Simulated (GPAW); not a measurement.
## Bilayer T-MgI2: surface electronic structure

Wanted: the bands by layer, the work function or ionisation potential, and valence spectra of bilayer T-MgI2. Spin–orbit coupling is left out of the bands unless a step names it.

Program: GPAW 26.7.0. Level of theory: DFT, PBEsol, PAW datasets of GPAW, plane waves, scalar-relativistic. Results are calculated unless marked as measured.

The database entry behind the starting cell has ideal inner coordinates that were not refined, so it need not match the best structure at ambient conditions.

## (1) The structure

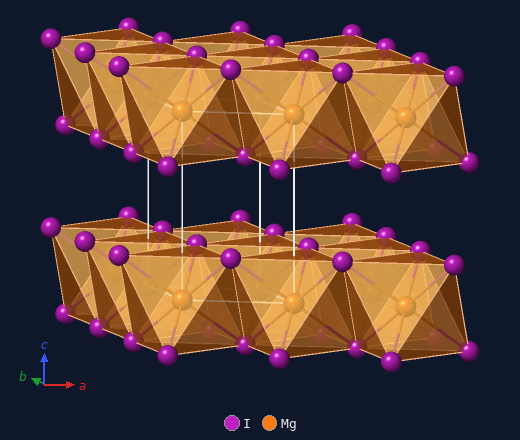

The cell as given, slightly off an axis (iodine pink, magnesium orange). 2×2×1 cells are drawn. Some periodic images of atoms are drawn too.

As a file:

```cif
data_structure
_symmetry_space_group_name_H-M 'P 1'
_symmetry_Int_Tables_number 1
_cell_length_a 4.1400
_cell_length_b 4.1400
_cell_length_c 6.8800
_cell_angle_alpha 90.000
_cell_angle_beta 90.000
_cell_angle_gamma 120.000
_cell_volume 102.12
loop_
_atom_site_label
_atom_site_type_symbol
_atom_site_fract_x
_atom_site_fract_y
_atom_site_fract_z
_atom_site_occupancy
I1 I 0.66667 0.33333 0.75000 1
I2 I 0.33333 0.66667 0.25000 1
Mg3 Mg 0.00000 0.00000 0.00000 1
```

## (2) The crystal that the slab is cut from

The crystal itself, as given and without relaxation, is the reference for what the surface changes.

The input, run.py:

```python
import json
import numpy as np
from ase import Atoms
from ase.parallel import paropen
from gpaw import GPAW, PW, FermiDirac, Mixer, MixerDif, setup_paths

setup_paths.insert(0, '.')
atoms = Atoms(['I', 'I', 'Mg'],
              cell=[[4.14, 0.0, 0.0], [-2.07, 3.585345, 0.0], [0.0, 0.0, 6.88]],
              scaled_positions=[[0.666667, 0.333333, 0.75], [0.333333, 0.666667, 0.25], [0.0, 0.0, 0.0]],
              pbc=(True, True, True))
params = dict(mode=PW(420),
              xc='PBEsol',
              kpts={'size': (12, 12, 4), 'gamma': True},
              occupations=FermiDirac(0.02),
              nbands=-12,
              maxiter=200,
              txt='gs.txt')
atoms.calc = calc = GPAW(**params)
atoms.get_potential_energy()
ef = calc.get_fermi_level()
nk, ns = len(calc.get_ibz_k_points()), calc.get_number_of_spins()
out = dict(free=atoms.get_potential_energy(force_consistent=True), ef=ef, nel=calc.get_number_of_electrons(), cell=atoms.cell[:], frac=atoms.get_scaled_positions(wrap=False),
           eig=[[calc.get_eigenvalues(k, s) for k in range(nk)] for s in range(ns)], forces=atoms.get_forces(apply_constraint=False))
out['site_potential'] = calc.get_atomic_electrostatic_potentials()
dense = calc.fixed_density(kpts={'size': (12, 12, 6), 'gamma': True}, txt='dos.txt')
out['eig_dense'] = [[dense.get_eigenvalues(k, s) for k in range(len(dense.get_ibz_k_points()))] for s in range(ns)]
dos = dense.dos(shift_fermi_level=False)
e = ef + np.arange(-30, 12, 0.05)
out['e'], out['dos'] = e - ef, dos.raw_dos(e, width=0.1)
with paropen('out.json', 'w') as f:
    json.dump(out, f, default=lambda a: a.tolist())
```

On the command line:

```
$ gpaw-setup -f PBEsol I > setup.log
$ gpaw-setup -f PBEsol Mg > setup.log
$ OMP_NUM_THREADS=1 mpirun -n 4 gpaw python run.py > run.log
```

Numbers of over 12 decimals in the logs are rounded to 6 here.

The program printed:

```text
__  _  _
 | _ |_)|_||  |
 |__||  | ||/\| - 26.7.0

units:  Angstrom and eV
cores:  4
OpenMP: True

Versions:

Paths:

Git-hashes:

OMP_NUM_THREADS: 1

Environment variables:
  GPAW_CPUPY:          False
  GPAW_DEBUG:          False
  GPAW_MPI_BACKEND:    cgpaw
  GPAW_MPI_OPTIONS:    None
  GPAW_NO_C_EXTENSION: False
  GPAW_NO_GPU_MPI:     False
  GPAW_TRACE:          False
  GPAW_USE_GPUS:       False

Input parameters:
  mode=PW(ecut=420.0),
  kpts=MonkhorstPack(size=(12, 12, 4), gamma=True),
  maxiter=200,
  nbands=-12,
  occupations=Occupations(name='fermi-dirac', width=0.02, fixmagmom=False),
  xc=XC(name='PBEsol')

Diagonalizing LCAO Hamiltonian
Converting LCAO to pw mode

             I

         I

       Mg

Atoms  # Å, Bohr magnetons
|   | symbol |         x |        y |        z |    initial magnetic moments |
|---|--------|-----------|----------|----------|-----------------------------|
| 0 |      I |  2.070002 | 1.195114 | 5.160000 | ( 0.0000,  0.0000,  0.0000) |
| 1 |      I | -0.000002 | 2.390231 | 1.720000 | ( 0.0000,  0.0000,  0.0000) |
| 2 |     Mg |  0.000000 | 0.000000 | 0.000000 | ( 0.0000,  0.0000,  0.0000) |

Unit cell  # Å
| periodic |         x |        y |        z |  lengths |     angles |
|----------|-----------|----------|----------|----------|------------|
|      yes |  4.140000 | 0.000000 | 0.000000 | 4.140000 |  90.000000 |
|      yes | -2.070000 | 3.585345 | 0.000000 | 4.140000 |  90.000000 |
|      yes |  0.000000 | 0.000000 | 6.880000 | 6.880000 | 120.000001 |

Number of symmetries: 2
Symmetry operations  # r_c * U_cc + t_c -> r_c
|   | kind |            matrix            |
|---|------|------------------------------|
| 0 |  E   |  1, 0, 0,  0, 1, 0,  0, 0, 1 |
| 1 |  i   | -1, 0, 0,  0,-1, 0,  0, 0,-1 |

BZ-sampling:
  Number of BZ points: 576
  Number of IBZ points: 292

  Monkhorst-Pack size: [12, 12, 4]
  Monkhorst-Pack shift: [0.041667, 0.041667, 0.125]

K-points  # in reciprocal-cell coordinates
|     |                                coordinates |     weight |
|-----|--------------------------------------------|------------|
|   0 | ( -0.00000000,  -0.00000000,   0.00000000) | 0.00173611 |
|   1 | ( -0.00000000,  -0.00000000,   0.25000000) | 0.00347222 |
|   2 | ( -0.00000000,  -0.00000000,   0.50000000) | 0.00173611 |
|   3 | ( -0.00000000,   0.08333333,  -0.25000000) | 0.00347222 |
|   4 | ( -0.00000000,   0.08333333,   0.00000000) | 0.00347222 |
|   5 | ( -0.00000000,   0.08333333,   0.25000000) | 0.00347222 |
|   6 | ( -0.00000000,   0.08333333,   0.50000000) | 0.00347222 |
|   7 | ( -0.00000000,   0.16666667,  -0.25000000) | 0.00347222 |
|   8 | ( -0.00000000,   0.16666667,   0.00000000) | 0.00347222 |
|   9 | ( -0.00000000,   0.16666667,   0.25000000) | 0.00347222 |
| ... |                                            |            |
| 291 | (  0.50000000,   0.50000000,   0.50000000) | 0.00173611 |

Plane wave coefficients: 2014
Cutoff: 420.0 eV

Spin-components: 1 (collinear spins)
Bands:           24
Projectors:      15
Spin-degeneracy: 2
Datatype:        complex128

  Storage: CPU
  Wave functions: 221_901_312 bytes (55_475_328 per core)
  Projectors: 203_409_536 bytes (50_852_384 per core)

Parallelization:
  kpt:    4
  domain: 1
  band:   1

Density:
  Valence electrons: 24.0
  Components: 1
  Grid points: [20 20 35]
  Charge: 0.0  # |e|

Potential:
  Grid points: [20 20 35]

species:
  I:
    name:    Iodine
    Z:       53.0
    valence: 7
    core:    46
    charge:  0.0  # [|e|]
    compensation charges:
      type: gauss
      rc: 0.37  # [Å]
      lmax: 2
    cutoffs:
      filter: 2.06  # [Å]
      core: 2.90  # [Å]
    projectors
    | kind |    occ | energy [eV] | rcut [Å] |
    |------|--------|-------------|----------|
    |   5s |  2.000 |     -17.423 |    1.164 |
    |   5p |  5.000 |      -7.100 |    1.164 |
    |    s |        |       9.788 |    1.164 |
    |    p |        |      20.112 |    1.164 |
    |    d |        |       0.000 |    1.164 |

    Using partial waves for I as LCAO basis

  Mg:
    name:    Magnesium
    Z:       12.0
    valence: 10
    core:    2
    charge:  0.0  # [|e|]
    compensation charges:
      type: gauss
      rc: 0.33  # [Å]
      lmax: 2
    cutoffs:
      filter: 1.86  # [Å]
      core: 0.54  # [Å]
    projectors
    | kind |    occ | energy [eV] | rcut [Å] |
    |------|--------|-------------|----------|
    |   2s |  2.000 |     -79.588 |    1.090 |
    |   3s |  2.000 |      -4.679 |    1.090 |
    |   2p |  6.000 |     -46.550 |    1.085 |
    |   3p |  0.000 |      -1.306 |    1.085 |
    |    d |        |       0.000 |    1.037 |

    Using partial waves for Mg as LCAO basis

Reference energy: -392357.685898  # eV

eigensolver:
  PPCG
  Converge bands: occupied
  niter=2

density mixing:
  MSR1-Mixer
  Pratt-step length: 0.05
  Maximum mixing coefficient: 0.75
  Old densities: 10
  SVD Regularization: 0.005
  Good broyden scale: 1.0
  Trust region scale: 1.0
  Backstep threshold: 4.0
  History deletion threshold: 6.0
  Fourier metric: weight=20.0, sigma=0.015

occupation numbers:
  Fermi-Dirac:
    width: 0.0200  # eV

poisson solver:
  ecut: 3360.0  # eV

xc functional:
  name: PBEsol with 2 nearest neighbor stencil

Initialization done in: 1.468 s

convergence criteria:
- Maximum [total energy] change in last 3 cyles: 0.0005 eV / valence electron
- Maximum integral of absolute [dens]ity change: 0.0001 electrons / valence electron
- Maximum integral of absolute [eigenst]ate change: 4e-08 eV^2 / valence electron
maximum number of iterations: 200

SCF iterations
|iter     |     time |      energy | eigst |  dens |
|---------|----------|-------------|-------|-------|
|iter:   1|       0s |   -8.559019 | -0.54 |       |
|iter:   2|       2s |   -8.538062 | -2.45 | -1.40 |
|iter:   3|       4s |   -8.449594 | -2.28 | -1.43 |
|iter:   4|       5s |   -8.448315 | -3.21 | -2.01 |
|iter:   5|       7s |   -8.446656c| -4.37 | -2.41 |
|iter:   6|       8s |   -8.446764c| -5.52 | -2.82 |
|iter:   7|      10s |   -8.446769c| -6.81 | -3.53 |
|iter:   8|      12s |   -8.446770c| -7.80c| -4.17c|

Converged in 8 steps
SCF loop duration: 12.948 s (1.619 s/step)
Energy contributions relative to reference atoms: (reference = -392357.685898)

Energy contributions:
  Kinetic:           9.364736
  Coulomb:          -8.531785
  Zero:             -0.070394
  External:          0.000000
  Xc:               -9.209327
  Entropy:           0.000000
  Spinorbit:         0.000000
  ----------------------------
  Free energy:      -8.446770
  Extrapolated:     -8.446770

dipole moment: (-2.971675, -5.147092, -9.876872)  # |e|*Ang

Fermi level: 4.288
Eigenvalues  # (at kpt = [-0.000, -0.000, 0.000])
| band index |      eig [eV] | occ [0-2] |
|------------|---------------|-----------|
|          0 |       -72.661 |     2.000 |
|        ... |               |           |
|          4 |        -9.672 |     2.000 |
|          5 |        -8.990 |     2.000 |
|          6 |        -1.241 |     2.000 |
|          7 |         2.011 |     2.000 |
|          8 |         2.011 |     2.000 |
|          9 |         2.358 |     2.000 |
|         10 |         2.379 |     2.000 |
|         11 |         2.379 |     2.000 |
|         12 |         5.914 |     0.000 |
|         13 |         7.129 |     0.000 |
|         14 |         9.186 |     0.000 |
|         15 |         9.186 |     0.000 |
|         16 |         9.786 |     0.000 |
|         17 |        10.636 |     0.000 |
|         18 |        10.636 |     0.000 |
|         19 |        11.914 |     0.000 |
|        ... |               |           |
|         23 |        13.334 |     0.000 |

Gap: 3.457 eV
Transition (v -> c):
  (s=0, k=0, n=11, [-0.00, -0.00, 0.00]) -> (s=0, k=25, n=12, [-0.00, 0.50, 0.50])
Direct/indirect transitions are different
Direct gap: 3.535 eV
Transition at: (s=0, k=0, n=11, [-0.00, -0.00, 0.00])

Forces  # eV/Ang
|        x |        y |        z |
|----------|----------|----------|
| -0.00000 |  0.00000 |  0.29055 |  # I    0
|  0.00000 | -0.00000 | -0.29055 |  # I    1
|  0.00000 |  0.00000 |  0.00000 |  # Mg   2

Force computation time: 0.104  # s
```

Wall time 29 s (4 MPI ranks of AMD EPYC 9R45, shared host).

This step gave:

```yaml
free_energy: -8.447 eV
fermi_energy: 4.288 eV
gap_from_the_dos_mesh: 3.427 eV
```

The DOS has structure finer than the step of the table below, so its rows give means over 1 eV, whole bins alone (the curve runs from -13.2 to 7.96 eV). Peaks (eV: height): -11.2: 9.18, -3.2: 3.91, -0.5: 6.85, 4.1: 2.11, 6.4: 3.38, 7.1: 4.97.

Table of DOS by E, zero at the valence-band maximum; means over each step:

| E (eV) | DOS (states/eV/cell) |
| --- | --- |
| -12 | 0.955 |
| -11 | 3.04 |
| -10 | 0 |
| -9 | 0 |
| -8 | 0 |
| -7 | 0 |
| -6 | 0 |
| -5 | 0 |
| -4 | 0.260 |
| -3 | 2.93 |
| -2 | 2.48 |
| -1 | 4.66 |
| 0 | 1.67 |
| 1 | 0 |
| 2 | 0 |
| 3 | 0.0462 |
| 4 | 1.49 |
| 5 | 1.40 |
| 6 | 2.88 |
| 7 | 3.68 |

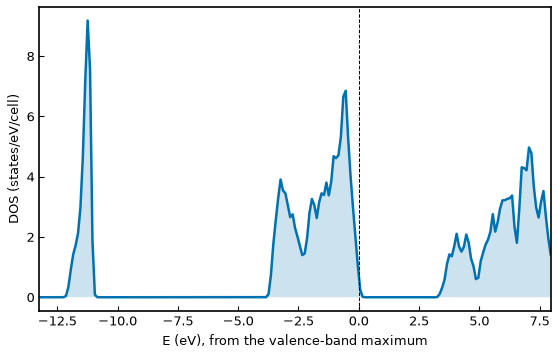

DOS against E.

[end of part 1 of 3]

[Logs are printed without paths, hosts, clocks, repeated set-up lines and the standing remarks that a program may print on its own settings, such as how far it seeks lower states.]

[Hosts, paths, dates, database ids (printed as entryN), source tags and the programs' standing remarks are cut or masked in the printed files.]

[Maps of the electrostatic potential energy from the unnamed code leave out the sawtooth potential of an applied field or a dipole correction, so their vacuum need not be flat; work functions include it.]
